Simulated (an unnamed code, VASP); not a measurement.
# MnAs in two plane-wave programs

Aim: how closely do two programs agree when they are given the same cell, functional and k mesh? The cell comes out of the VASP series on this material, whose earlier steps may have relaxed, scaled or displaced it; both programs get it as it stands.

Calculated with the unnamed code; plane waves, with VASP 6.6.1 beside it; relaxation of cell and atoms at PBE with D3(BJ), DFT+U.

**1. Set-up**

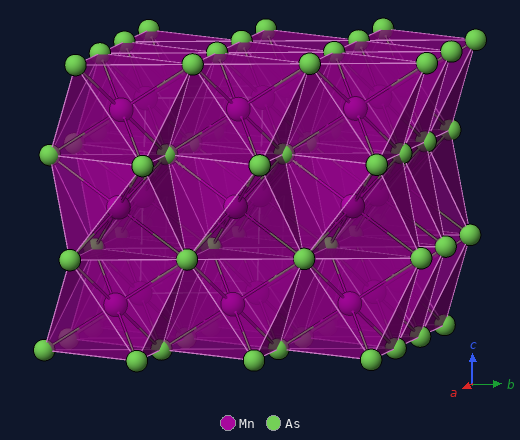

Start, viewed slightly off an axis; manganese purple, arsenic green. 2×2×1 cells are drawn. Some periodic images of atoms are drawn too.

**2. VASP: relaxation of cell and atoms, PBE with D3(BJ), DFT+U**

The relaxed volume is the usual yardstick between codes: its relative difference is about their pressure difference at one cell divided by the bulk modulus.

Lines of VASP's logs that name or quote its potential files are left out.

The input, INCAR:

```
SYSTEM = MnAs
PREC = Accurate
ENCUT = 400
EDIFF = 1E-06
NELM = 100
ISMEAR = 0
SIGMA = 0.05
LREAL = .FALSE.
ALGO = Normal
GGA = PE
IVDW = 12
NBANDS = 26
ISPIN = 2
MAGMOM = 4 4 0 0
LDAU = .TRUE.
LDAUTYPE = 2
LDAUL = 2 -1
LDAUU = 3 0
LDAUJ = 0 0
LDAUPRINT = 1
LASPH = .TRUE.
LMAXMIX = 4
LORBIT = 11
LWAVE = .FALSE.
LCHARG = .FALSE.
KPAR = 4
IBRION = 2
NSW = 60
ISIF = 3
EDIFFG = -0.01
```

The input, POSCAR:

```
MnAs
1.0
    3.7619062128      0.0000000000      0.0000000000
   -1.8809531064      3.2579063469      0.0000000000
    0.0000000000      0.0000000000      5.9710216440
Mn As
2 2
Direct
    0.0000000000      0.0000000000      0.0000000000
    0.0000000000      0.0000000000      0.5000000000
    0.3333333333      0.6666666667      0.2500000000
    0.6666666667      0.3333333333      0.7500000000
```

The input, KPOINTS:

```
Automatic mesh
0
Gamma
6 6 4
0 0 0
```

The projector-augmented-wave data sets are Mn_pv and As (PBE family, release 64).

Launch:

```bash
> mpirun -np 4 vasp_std
```

Numbers of over 12 decimals in the logs are rounded to 6 here.

What it wrote:

```text
[banner, memory and clock lines left out]
running    4 mpi-ranks, on    1 nodes
 distrk:  each k-point on    1 cores,    4 groups
 distr:  one band on    1 cores,    1 groups

 POSCAR found type information on POSCAR MnAs
 POSCAR found :  2 types and       4 ions
 LDA part: xc-table for (Slater+PW92), standard interpolation
 POSCAR, INCAR and KPOINTS ok, starting setup
 FFT: planning ... GRIDC
 FFT: planning ... GRID_SOFT
 FFT: planning ... GRID
 WAVECAR not read
 entering main loop
       N       E                     dE             d eps       ncg     rms          rms(c)
DAV:   1     0.293964868824E+03    0.29396E+03   -0.17726E+04  2456   0.123E+03
DAV:   2    -0.801146953316E+01   -0.30198E+03   -0.29087E+03  2210   0.360E+02
DAV:   3    -0.253645421535E+02   -0.17353E+02   -0.16921E+02  2548   0.926E+01
DAV:   4    -0.257302669086E+02   -0.36572E+00   -0.36456E+00  2412   0.129E+01
DAV:   5    -0.257349797447E+02   -0.47128E-02   -0.47120E-02  2494   0.172E+00    0.152E+01
DAV:   6    -0.256177881176E+02    0.11719E+00   -0.29889E+01  2350   0.569E+01    0.195E+01
DAV:   7    -0.247882532509E+02    0.82953E+00   -0.56145E+00  2294   0.273E+01    0.737E+00
DAV:   8    -0.248809674699E+02   -0.92714E-01   -0.44806E-01  2540   0.504E+00    0.432E+00
DAV:   9    -0.248479752658E+02    0.32992E-01   -0.96319E-02  2462   0.286E+00    0.177E+00
DAV:  10    -0.248794794079E+02   -0.31504E-01   -0.29258E-02  2394   0.189E+00    0.472E-01
DAV:  11    -0.248817266750E+02   -0.22473E-02   -0.55178E-03  2478   0.504E-01    0.126E-01
DAV:  12    -0.248818842746E+02   -0.15760E-03   -0.52396E-04  2286   0.179E-01    0.704E-02
DAV:  13    -0.248819399850E+02   -0.55710E-04   -0.10834E-04  2614   0.775E-02    0.418E-02
DAV:  14    -0.248819466505E+02   -0.66654E-05   -0.17429E-05  2318   0.339E-02    0.280E-02
DAV:  15    -0.248819518175E+02   -0.51670E-05   -0.44785E-06  2070   0.196E-02    0.728E-03
DAV:  16    -0.248819516972E+02    0.12031E-06   -0.25292E-06  1770   0.929E-03
   1 F= -.26254900E+02 E0= -.26254278E+02  d E =-.262549E+02  mag=     7.9928
 curvature:   0.00 expect dE= 0.000E+00 dE for cont linesearch  0.000E+00
 trial: gam= 0.00000 g(F)=  0.154E-46 g(S)=  0.475E-06 ort = 0.000E+00 (trialstep = 0.100E+01)
 search vector abs. value=  0.475E-06
 reached required accuracy - stopping structural energy minimisation
```

OUTCAR, selected parts (step 2):

```text
ion  position               nearest neighbor table
   1  0.000  0.000  0.000-   3 2.64   4 2.64   3 2.64   4 2.64   4 2.64   3 2.64   2 2.99   2 2.99

  LATTYP: Found a hexagonal cell.
 ALAT       =     3.7619062128
 C/A-ratio  =     1.5872329894

 Subroutine GETGRP returns: Found 24 space group operations
 (whereof 12 operations were pure point group operations)

The static configuration has the point symmetry D_3d.
 The point group associated with its full space group is D_6h.

 Found     21 irreducible k-points:

   k-points           NKPTS =     21   k-points in BZ     NKDIM =     21   number of bands    NBANDS=     26

   dimension x,y,z NGX =    28 NGY =   28 NGZ =   40
   dimension x,y,z NGXF=    56 NGYF=   56 NGZF=   80

   ENCUT  =  400.0 eV  29.40 Ry    5.42 a.u.   6.13  6.13  9.74*2*pi/ulx,y,z

   NELECT =      36.0000    total number of electrons

 k-points in reciprocal lattice and weights: Automatic mesh
   0.00000000  0.00000000  0.00000000       0.007
   0.16666667  0.00000000  0.00000000       0.042
   0.33333333 -0.00000000  0.00000000       0.042
   0.50000000 -0.00000000  0.00000000       0.021
   0.16666667  0.16666667  0.00000000       0.042
   0.33333333  0.16666667  0.00000000       0.083
   0.33333333  0.33333333  0.00000000       0.014
   0.00000000  0.00000000  0.25000000       0.014
   0.16666667  0.00000000  0.25000000       0.083
[...]
0.33333333  0.16666667  0.50000000       0.083
   0.33333333  0.33333333  0.50000000       0.014

atom =   1  type =  1  l = 2

 onsite density matrix

spin component  1

  0.9044 -0.0000  0.0000  0.0214  0.0000
 -0.0000  0.8861 -0.0000 -0.0000  0.0214
  0.0000 -0.0000  0.9206  0.0000 -0.0000
  0.0214 -0.0000  0.0000  0.8861 -0.0000
  0.0000  0.0214 -0.0000 -0.0000  0.9044

spin component  2

  0.0763  0.0000  0.0000 -0.0639 -0.0000
  0.0000  0.1190  0.0000 -0.0000 -0.0639
  0.0000  0.0000  0.0528  0.0000 -0.0000
 -0.0639 -0.0000  0.0000  0.1190  0.0000
 -0.0000 -0.0639 -0.0000  0.0000  0.0763

 occupancies and eigenvectors

  o =  0.0302  v =  0.0000  0.0000  0.0000  0.0000  0.0000 -0.0000  0.5844  0.0000 -0.0000  0.8115      0.0000  0.0000  0.0000  0.0000  0.0000  0.0000  0.0000  0.0000  0.0000  0.0000
  o =  0.0302  v =  0.0000  0.0000  0.0000  0.0000  0.0000 -0.8115 -0.0000  0.0000 -0.5844 -0.0000      0.0000  0.0000  0.0000  0.0000  0.0000  0.0000  0.0000  0.0000  0.0000  0.0000
  o =  0.0528  v =  0.0000  0.0000  0.0000  0.0000  0.0000 -0.0000  0.0000 -1.0000 -0.0000  0.0000      0.0000  0.0000  0.0000  0.0000  0.0000  0.0000  0.0000  0.0000  0.0000  0.0000
  o =  0.1651  v =  0.0000  0.0000  0.0000  0.0000  0.0000  0.0000 -0.8115 -0.0000 -0.0000  0.5844      0.0000  0.0000  0.0000  0.0000  0.0000  0.0000  0.0000  0.0000  0.0000  0.0000
  o =  0.1651  v =  0.0000  0.0000  0.0000  0.0000  0.0000 -0.5844 -0.0000 -0.0000  0.8115  0.0000      0.0000  0.0000  0.0000  0.0000  0.0000  0.0000  0.0000  0.0000  0.0000  0.0000
  o =  0.8720  v =  0.0000 -0.8345  0.0000 -0.0000  0.5510  0.0000  0.0000  0.0000  0.0000  0.0000      0.0000  0.0000  0.0000  0.0000  0.0000  0.0000  0.0000  0.0000  0.0000  0.0000
  o =  0.8720  v =  0.5510  0.0000 -0.0000 -0.8345 -0.0000  0.0000  0.0000  0.0000  0.0000  0.0000      0.0000  0.0000  0.0000  0.0000  0.0000  0.0000  0.0000  0.0000  0.0000  0.0000
  o =  0.9185  v =  0.0000  0.5510  0.0000 -0.0000  0.8345  0.0000  0.0000  0.0000  0.0000  0.0000      0.0000  0.0000  0.0000  0.0000  0.0000  0.0000  0.0000  0.0000  0.0000  0.0000
  o =  0.9185  v = -0.8345  0.0000 -0.0000 -0.5510 -0.0000  0.0000  0.0000  0.0000  0.0000  0.0000      0.0000  0.0000  0.0000  0.0000  0.0000  0.0000  0.0000  0.0000  0.0000  0.0000
  o =  0.9206  v =  0.0000  0.0000 -1.0000  0.0000  0.0000  0.0000  0.0000  0.0000  0.0000  0.0000      0.0000  0.0000  0.0000  0.0000  0.0000  0.0000  0.0000  0.0000  0.0000  0.0000

atom =   2  type =  1  l = 2

 onsite density matrix

spin component  1

  0.9044  0.0000 -0.0000 -0.0214  0.0000
  0.0000  0.8861  0.0000 -0.0000 -0.0214
 -0.0000  0.0000  0.9206  0.0000 -0.0000
 -0.0214 -0.0000  0.0000  0.8861  0.0000
  0.0000 -0.0214 -0.0000  0.0000  0.9044

spin component  2

  0.0763 -0.0000  0.0000  0.0639 -0.0000
 -0.0000  0.1190 -0.0000 -0.0000  0.0639
  0.0000 -0.0000  0.0528 -0.0000 -0.0000
  0.0639 -0.0000 -0.0000  0.1190 -0.0000
 -0.0000  0.0639 -0.0000 -0.0000  0.0763

 occupancies and eigenvectors

  o =  0.0302  v =  0.0000  0.0000  0.0000  0.0000  0.0000 -0.0000 -0.5844  0.0000  0.0000  0.8115      0.0000  0.0000  0.0000  0.0000  0.0000  0.0000  0.0000  0.0000  0.0000  0.0000
  o =  0.0302  v =  0.0000  0.0000  0.0000  0.0000  0.0000 -0.8115  0.0000  0.0000  0.5844 -0.0000      0.0000  0.0000  0.0000  0.0000  0.0000  0.0000  0.0000  0.0000  0.0000  0.0000
  o =  0.0528  v =  0.0000  0.0000  0.0000  0.0000  0.0000  0.0000  0.0000  1.0000 -0.0000 -0.0000      0.0000  0.0000  0.0000  0.0000  0.0000  0.0000  0.0000  0.0000  0.0000  0.0000
  o =  0.1651  v =  0.0000  0.0000  0.0000  0.0000  0.0000  0.0000  0.8115 -0.0000  0.0000  0.5844      0.0000  0.0000  0.0000  0.0000  0.0000  0.0000  0.0000  0.0000  0.0000  0.0000
  o =  0.1651  v =  0.0000  0.0000  0.0000  0.0000  0.0000 -0.5844  0.0000 -0.0000 -0.8115  0.0000      0.0000  0.0000  0.0000  0.0000  0.0000  0.0000  0.0000  0.0000  0.0000  0.0000
  o =  0.8720  v = -0.0000  0.8345  0.0000 -0.0000  0.5510  0.0000  0.0000  0.0000  0.0000  0.0000      0.0000  0.0000  0.0000  0.0000  0.0000  0.0000  0.0000  0.0000  0.0000  0.0000
  o =  0.8720  v =  0.5510  0.0000  0.0000  0.8345  0.0000  0.0000  0.0000  0.0000  0.0000  0.0000      0.0000  0.0000  0.0000  0.0000  0.0000  0.0000  0.0000  0.0000  0.0000  0.0000
  o =  0.9185  v =  0.0000  0.5510 -0.0000 -0.0000 -0.8345  0.0000  0.0000  0.0000  0.0000  0.0000      0.0000  0.0000  0.0000  0.0000  0.0000  0.0000  0.0000  0.0000  0.0000  0.0000
  o =  0.9185  v =  0.8345 -0.0000  0.0000 -0.5510  0.0000  0.0000  0.0000  0.0000  0.0000  0.0000      0.0000  0.0000  0.0000  0.0000  0.0000  0.0000  0.0000  0.0000  0.0000  0.0000
  o =  0.9206  v =  0.0000 -0.0000 -1.0000 -0.0000  0.0000  0.0000  0.0000  0.0000  0.0000  0.0000      0.0000  0.0000  0.0000  0.0000  0.0000  0.0000  0.0000  0.0000  0.0000  0.0000

 average (electrostatic) potential at core
       1 -69.0789       2 -69.0789       3 -48.2388       4 -48.2388

 E-fermi :   6.2656

 spin component 1
 k-point     1 :       0.0000    0.0000    0.0000
  band No.  band energies     occupation
    ...
     15       1.8321      1.00000
     16       1.8321      1.00000
     17       2.4067      1.00000
     18       2.4067      1.00000
     19       3.4928      1.00000
     20       6.8462      0.00000
     21       6.8462      0.00000
     22       7.3866      0.00000
     23       8.2960      0.00000
     24       8.2960      0.00000
    ...

 k-point     2 :       0.1667    0.0000    0.0000
  band No.  band energies     occupation
    ...
     17       2.3139      1.00000
     18       2.3986      1.00000
     19       3.4712      1.00000
     20       4.8943      1.00000
     21       6.1143      0.99999
     22       6.6828      0.00000
     23       7.5834      0.00000
     24       8.3799      0.00000
     25      11.0042      0.00000
     26      11.7948      0.00000

 k-point     3 :       0.3333   -0.0000    0.0000
  band No.  band energies     occupation
    ...
     18       2.3839      1.00000
     19       3.1276      1.00000
     20       3.3681      1.00000
     21       4.8294      1.00000
     22       4.9588      1.00000
     23       7.0463      0.00000
     24       8.4408      0.00000
     25      10.4705      0.00000
     26      11.0872      0.00000

 k-point     4 :       0.5000   -0.0000    0.0000
  band No.  band energies     occupation
    ...
     19       2.5172      1.00000
     20       3.0211      1.00000
     21       3.9554      1.00000
     22       4.3933      1.00000
     23       6.0816      1.00000
     24       8.4572      0.00000
     25      10.3783      0.00000
     26      10.4511      0.00000

 k-point     5 :       0.1667    0.1667    0.0000
  band No.  band energies     occupation
    ...
     17       2.2284      1.00000
     18       2.3792      1.00000
     19       3.4584      1.00000
     20       3.5068      1.00000
     21       4.3045      1.00000
     22       6.8132      0.00000
     23       6.8790      0.00000
     24       7.4590      0.00000
     25      10.6532      0.00000
     26      12.3493      0.00000

 k-point     6 :       0.3333    0.1667    0.0000
  band No.  band energies     occupation
    ...
     18       2.4524      1.00000
     19       2.6360      1.00000
     20       3.2319      1.00000
     21       3.6383      1.00000
     22       5.1883      1.00000
     23       6.2998      0.16677
     24       6.7243      0.00000
     25       9.2866      0.00000
     26      11.9255      0.00000

 Edisp (eV)   -1.37295

  Total       0.00435     0.00435    -0.00124    -0.00000     0.00000     0.00000
  in kB       0.09527     0.09527    -0.02718    -0.00000     0.00000     0.00000
  external pressure =        0.05 kB  Pullay stress =        0.00 kB

  energy-cutoff  :      400.00
  volume of cell :       73.18
      direct lattice vectors                 reciprocal lattice vectors
     3.761906213  0.000000000  0.000000000     0.265822682  0.153472797  0.000000000
    -1.880953106  3.257906347  0.000000000     0.000000000  0.306945594  0.000000000
     0.000000000  0.000000000  5.971021644     0.000000000  0.000000000  0.167475528

 POSITION                                       TOTAL-FORCE (eV/Angst)
 -----------------------------------------------------------------------------------
      0.00000      0.00000      0.00000        -0.000000      0.000000     -0.000000
      0.00000      0.00000      2.98551        -0.000000      0.000000     -0.000000
     -0.00000      2.17194      1.49276         0.000000      0.000000     -0.000000
      1.88095      1.08597      4.47827        -0.000000     -0.000000      0.000000
 -----------------------------------------------------------------------------------
    total drift:                               -0.000000      0.000000     -0.000000

  FREE ENERGIE OF THE ION-ELECTRON SYSTEM (eV)
  ---------------------------------------------------
  free  energy   TOTEN  =       -26.2549003568 eV

  energy  without entropy=      -26.2536556776  energy(sigma->0) =      -26.25427802

 reached required accuracy - stopping structural energy minimisation

 total charge
# of ion       s       p       d       tot
------------------------------------------
    1        0.277   6.230   4.925  11.432
    2        0.277   6.230   4.925  11.432
    3        1.242   1.534   0.032   2.807
    4        1.242   1.534   0.032   2.807
--------------------------------------------------
tot          3.038  15.528   9.912  28.478

 magnetization (x)
# of ion       s       p       d       tot
------------------------------------------
    1        0.049   0.033   4.050   4.131
    2        0.049   0.033   4.050   4.131
    3        0.020  -0.226   0.009  -0.197
    4        0.020  -0.226   0.009  -0.197
--------------------------------------------------
tot          0.137  -0.386   8.118   7.869

[... 6 further parts left out ...]
```

CONTCAR:

```
MnAs
   1.00000000000000
     3.7619062128000000    0.0000000000000000    0.0000000000000000
    -1.8809531064000000    3.2579063469000000    0.0000000000000000
     0.0000000000000000    0.0000000000000000    5.9710216440000004
  Mn              As
     2     2
Direct
     0.0000000000000000    0.0000000000000000    0.0000000000000000
     0.0000000000000000    0.0000000000000000    0.5000000000000000
     0.3333333332999970    0.6666666667000030    0.2500000000000000
     0.6666666667000030    0.3333333332999970    0.7500000000000000
```

(Continued in part 2 of 2.)

[Lines on the potential files, build, host, timing and source positions are cut from VASP's logs without a mark.]

[Logs are printed without paths, hosts, clocks, repeated set-up lines and the standing remarks that a program may print on its own settings, such as how far it seeks lower states.]

[Hosts, paths, dates, database ids (printed as entryN), source tags and the programs' standing remarks are cut or masked in the printed files.]
